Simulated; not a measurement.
## TiS2 (P-3m1): Hubbard U and Hund's J by constrained RPA

Aim: U, U′ and J for the Ti t2g shell of TiS2 (P-3m1).

Main program and level: unnamed code; non-magnetic LDA, then constrained RPA, plane waves, PAW.

The database entry behind the starting cell is an old determination (1949), so it need not match the best structure at ambient conditions.

## (1) Starting point

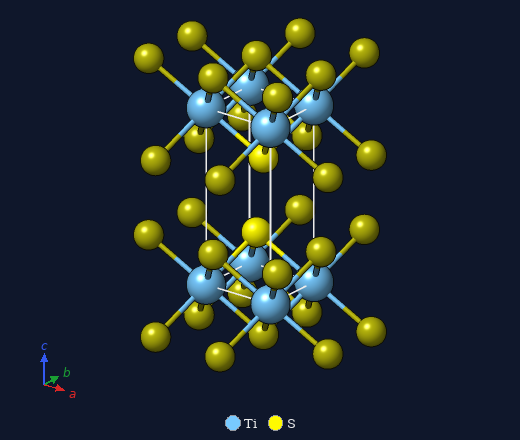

Start, viewed slightly off an axis; titanium blue, sulfur yellow. Some periodic images of atoms are drawn too.

As a file:

```cif
data_structure
_symmetry_space_group_name_H-M 'P-3m1'
_symmetry_Int_Tables_number 164
_cell_length_a 3.4120
_cell_length_b 3.4120
_cell_length_c 5.6950
_cell_angle_alpha 90.000
_cell_angle_beta 90.000
_cell_angle_gamma 120.000
_cell_volume 57.42
loop_
_atom_site_label
_atom_site_type_symbol
_atom_site_symmetry_multiplicity
_atom_site_Wyckoff_symbol
_atom_site_fract_x
_atom_site_fract_y
_atom_site_fract_z
_atom_site_occupancy
Ti1 Ti 1 a 0.00000 0.00000 0.00000 1
S1 S 2 d 0.33333 0.66667 0.25000 1
```

The cell and positions come from the Crystallography Open Database and are kept as given unless a step says otherwise. The program's search for lower electronic states was switched off, so nothing shows that the state found is the lowest. The default PAW set here is soft_2. Its files were made with PBE.

## (2) LDA bands and orbital weights

This step: DFT, LDA, plane waves, PAW.

input.yaml reads:

```yaml
crystal:
  lattice:
    - [2.41264834, 0.0, -2.41264834]
    - [-2.41264834, 2.41264834, 0.0]
    - [3.28800978, 3.28800978, 3.28800978]
  atoms:
    - { symbol: Ti, position: [0.0, 0.0, 0.0] }
    - { symbol: S, position: [0.3333333333, 0.6666666667, 0.25] }
    - { symbol: S, position: [0.6666666667, 0.3333333333, 0.75] }
kpoints:
  mp_grid: { grid: [12, 12, 4] }
  band_path:
    path:
      - [[0.0, 0.0, 0.0], [0.5, 0.0, 0.0], [0.33333333, 0.33333333, 0.0], [0.0, 0.0, 0.0], [0.0, 0.0, 0.5], [0.5, 0.0, 0.5], [0.33333333, 0.33333333, 0.5], [0.0, 0.0, 0.5]]
      - [[0.5, 0.0, 0.5], [0.5, 0.0, 0.0]]
      - [[0.33333333, 0.33333333, 0.5], [0.33333333, 0.33333333, 0.0]]
    npoints: 10
hamiltonian:
  xc: lda
scf:
  occupations: { method: gaussian, width: 0.08 }
  n_extra_bands: 19
  max_iter: 150
  lower_state_search: "off"
output:
  eigenvalues: true
  fatbands: true
  write_density: true
  write_potential: true
  elf: true
  volumetric_format: npy
```

On the command line:

```console
$ dft run input.yaml --threads 8 --pin off --max-ram 14745MiB --backend cpu --events-out ev --progress --plain --runs-dir out
```

Numbers of over 12 decimals in the logs are rounded to 6 here.

Log:

```text
scf.n_extra_bands = 19 over 12 filled bands (N_el = 24.0): the run solves 31 bands
Engine: dft, aarch64-unknown-linux-gnu
Pseudopotentials: kind: paw
Pseudopotential: Ti, paw, valence charge 12, recommended cutoff 420 eV (normal), Ti.paw
Pseudopotential: S, paw, valence charge 6, recommended cutoff 420 eV (normal), S.paw
Functional definition: SPW92
  exchange = slater_x
  correlation = pw_c
Crystal: 3 atoms, lattice volume = 57.417 Å³
Basis set: ecut = 420 eV, 1123 PW (Γ)
Bands: 31, of which v1, the nominal top of the filled ones, is band 12 counted from 1 (11 counted from 0)
Symmetry: 12 space group operations
Space group: P-3m1 (ITA 164), of the structure as read, at distance tolerance 3.9e-5 Å
k-points: 69 of 576
Non-local potential: Ti, projectors of the file, l = 0: 3, l = 1: 2, l = 2: 3, l = 3: 1
Non-local potential: S, projectors of the file, l = 0: 2, l = 1: 2, l = 2: 2
PAW form: soft (Blöchl's): semilocal exchange-correlation on the pseudo side does not see the compensation charge
PAW frozen core: Ti, regenerated for the run's functional, and the local potential with it (the file was generated under x = pbe(κ = 0.804, μ = 0.219515), c = pbe(β = 0.066725))
PAW frozen core: S, regenerated for the run's functional, and the local potential with it (the file was generated under x = pbe(κ = 0.804, μ = 0.219515), c = pbe(β = 0.066725))
PAW one-centre angular grid: Ti, 590 points (default); XC on 64 Gauss nodes
PAW one-centre angular grid: S, 110 points (default); XC on 64 Gauss nodes
Initial density: superposition of atomic densities (neutral atoms: chi_scale 0, normalization atom), corrected by the library's trained network
Initial wavefunctions: pseudopotential atomic-orbital guess
Functional: x = slater, c = lda
SCF iter   1: F=—  HF=-4193.412253 eV  |F-HF|=—  |Δ(HF+E_count)|=         —  Δρ=7.01e-3  dr2=4.26e-2  ethr=1.77e-3  ⟨swp⟩=5.0  Hψ=10076  notcnv=0  defer=421
preconditioner: auto → Kerker (q_TF=auto, 2.359 Å⁻¹)  [metal: Δε(μ)=0.047 eV  Ē_g=15.140 eV  σ=0.080 eV  W_gap=0.32  n_scr=10 (ndim 8)  ℏωp=19.6 eV  f_vac=0.009  D(μ)=0.76/eV (n_scr^D=2)]
SCF iter   2: F=—  HF=-4193.408852 eV  |F-HF|=—  |Δ(HF+E_count)|=   3.40e-3  Δρ=4.83e-3  dr2=2.26e-2  ethr=1.77e-4  ⟨swp⟩=1.0  Hψ=2691  notcnv=0  defer=533
SCF iter   3: F=—  HF=-4193.406132 eV  |F-HF|=—  |Δ(HF+E_count)|=   2.72e-3  Δρ=7.33e-4  dr2=3.65e-4  ethr=9.43e-5  ⟨swp⟩=1.0  Hψ=1187  notcnv=0  defer=533
SCF iter   4: F=—  HF=-4193.406066 eV  |F-HF|=—  |Δ(HF+E_count)|=   6.58e-5  Δρ=1.61e-4  dr2=2.51e-5  ethr=1.52e-6  ⟨swp⟩=2.0  Hψ=1692  notcnv=0  defer=533
SCF iter   5: F=—  HF=-4193.406063 eV  |F-HF|=—  |Δ(HF+E_count)|=   2.47e-6  Δρ=5.30e-5  dr2=7.03e-6  ethr=1.05e-7  ⟨swp⟩=2.0  Hψ=1735  notcnv=0  defer=533
SCF iter   6: F=—  HF=-4193.406063 eV  |F-HF|=—  |Δ(HF+E_count)|=   6.39e-7  Δρ=2.16e-5  dr2=1.35e-6  ethr=2.93e-8  ⟨swp⟩=1.9  Hψ=1537  notcnv=0  defer=533
SCF iter   7: F=-4193.406062 eV  HF=-4193.406062 eV  |F-HF|=4.03e-8  |Δ(HF+E_count)|=   2.08e-7  Δρ=5.75e-6  dr2=5.04e-8  ethr=4.17e-10  ⟨swp⟩=6.9  Hψ=10439  notcnv=0
SCF 1 converged in 7 iterations: F = -4193.406062 eV  dr2 = 5.04e-8
  greatest PAW one-centre occupation: 0.999 electrons in one spin orbital (limit 2), on the Ti atom at site 0 (counted from 0), in its partial waves of l = 0
NSCF: frozen V_eff on 93 k-points
SCF converged after 7 iterations
Free energy (F): -4193.406062 eV
Harris-Foulkes:  -4193.406062 eV  (|F-HF|=4.03e-8)
Internal energy: -4193.403856 eV  (E = F + TS)
E sigma→0 (E₀):  -4193.404959 eV
Entropy (-TS):   -0.002206 eV (-0.735 meV/atom)
Fermi energy:    7.549717 eV
--- Per-component energies (eV) ---
  E_band       = -217.373802
  E_kinetic    = 484.591085
  E_local      = -1574.427624  (includes V_loc(G=0)·N_el)
  E_nonlocal   = 68.672555
  E_hartree    = 640.783972
  E_xc         = -289.411139
  E_vxc        = -297.394296  (∫ρ·V_xc dr)
  E_paw        = -2135.143699  (= ΣΔE_a)
  E_vpaw       = -180.388725  (= ΣTr[D̂ρ^β])
  E_aug_tail   = 0.000115  (compensation charges beyond the density's cutoff)
  E_ewald      = -1389.101467
  E_core_change = 0.632345  (= ΣΔE_core)
  E_smearing   = -0.002206  (= −TS)
  E_closure    = -0.000000  (closes the sum)
  Σ components = -4193.406062   (vs F -4193.406062, Δ=0.00e0)
--- Band table (eV; the first three rows and the last of 69) ---
  k-point 0: bands = [... 8 lower, 4.8014, 7.5603, 7.6601, 7.6601, 7.9954, 7.9954, 8.3889, 11.0094, ... 15 higher]
  k-point 1: bands = [... 8 lower, 4.8237, 6.3588, 7.5675, 7.5675, 7.9866, 7.9866, 8.8403, 11.1634, ... 15 higher]
  k-point 2: bands = [... 8 lower, 4.8468, 5.0620, 7.4801, 7.4801, 7.9762, 7.9762, 9.0043, 11.3187, ... 15 higher]
  k-point 68: bands = [... 8 lower, 3.7310, 4.5153, 5.3845, 5.3845, 8.6640, 8.9630, 8.9630, 11.2080, ... 15 higher]
```

The job ended after 1.7 s (8 threads of Arm Neoverse V1, shared host; peak memory 0.49 GiB; 11 s of CPU time).

Electronic bands along the path, in eV, zero at the Fermi level:

| point | band 9 | band 10 | band 11 | band 12 | band 13 | band 14 | band 15 | band 16 |
| --- | --- | --- | --- | --- | --- | --- | --- | --- |
| Γ | -2.75 | 0.01 | 0.11 | 0.11 | 0.45 | 0.45 | 0.84 | 3.46 |
| M | -2.91 | -2.65 | -2.60 | -1.56 | 0.17 | 1.48 | 1.88 | 3.66 |
| K | -4.10 | -2.62 | -2.62 | -2.31 | 1.09 | 1.75 | 1.75 | 2.95 |
| Γ | -2.75 | 0.01 | 0.11 | 0.11 | 0.45 | 0.45 | 0.84 | 3.46 |
| A | -2.70 | -2.49 | -0.07 | -0.07 | 0.43 | 0.43 | 1.45 | 3.77 |
| L | -2.79 | -2.79 | -1.22 | -1.21 | -0.11 | 1.47 | 1.85 | 3.36 |
| H | -3.82 | -3.03 | -2.17 | -2.17 | 1.11 | 1.41 | 1.41 | 3.66 |
| A | -2.70 | -2.49 | -0.07 | -0.07 | 0.43 | 0.43 | 1.45 | 3.77 |
| jump to L | -2.79 | -2.79 | -1.22 | -1.21 | -0.11 | 1.47 | 1.85 | 3.36 |
| M | -2.91 | -2.65 | -2.60 | -1.56 | 0.17 | 1.48 | 1.88 | 3.66 |
| jump to H | -3.82 | -3.03 | -2.17 | -2.17 | 1.11 | 1.41 | 1.41 | 3.66 |
| K | -4.10 | -2.62 | -2.62 | -2.31 | 1.09 | 1.75 | 1.75 | 2.95 |

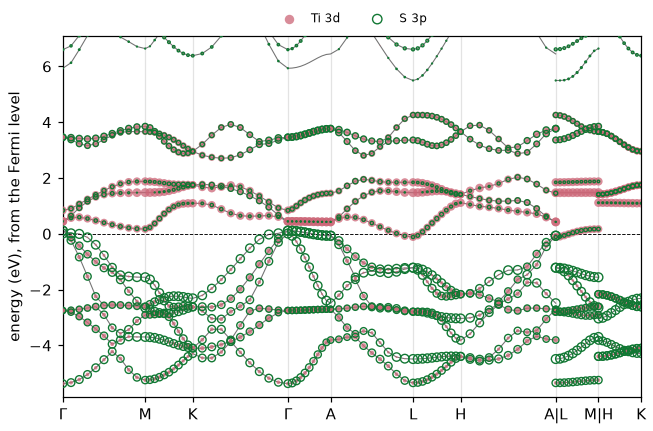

Electronic bands along the path; dots are coloured as in the legend, and their area grows with the weight.

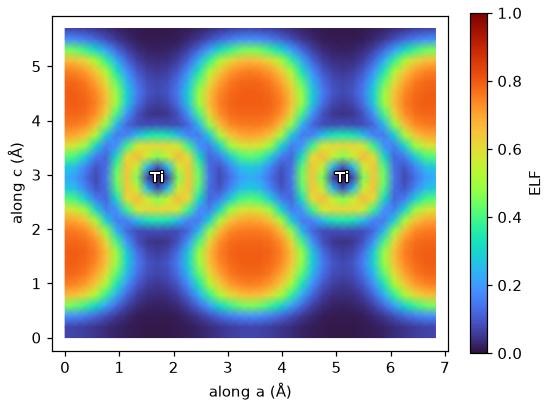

ELF in the ac plane at fractional y = 0.000, with atoms of Ti within 0.2 Å of it. It is the smooth field of the valence electrons, not physical close to the nuclei. The map starts off the cell's origin, so that atoms lie inside it.

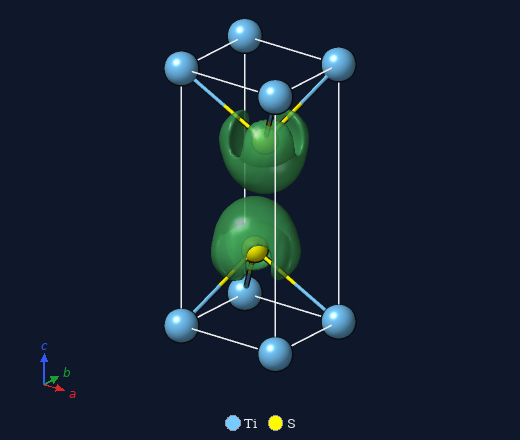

Surface of ELF = 0.84. Bonds to atoms that aren't drawn are left out.

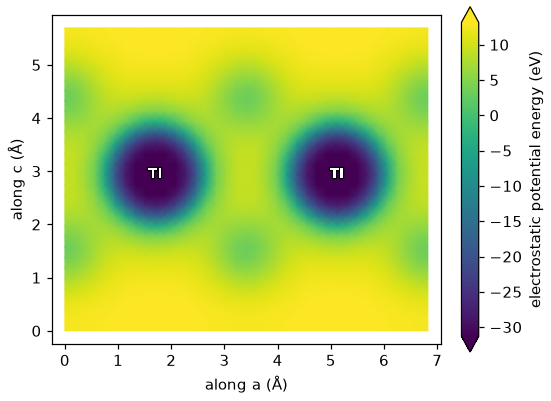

Electrostatic potential energy in the ac plane at fractional y = 0.000, with atoms of Ti within 0.2 Å of it. With pseudopotentials it is smooth inside the atoms' cores, unlike the true potential. The map starts off the cell's origin, so that atoms lie inside it.

(Part 1 of 2 ends here.)

[Paths, hosts, dates, memory and timing lines, banners, echoed tables and standing remarks are left out of the program output.]

[Logs are printed without paths, hosts, clocks, repeated set-up lines and the standing remarks that a program may print on its own settings, such as how far it seeks lower states.]

[Runs of the session that timed out or met a known fault of the program may be left out.]

[Hosts, paths, dates, database ids (printed as entryN), source tags and the programs' standing remarks are cut or masked in the printed files.]
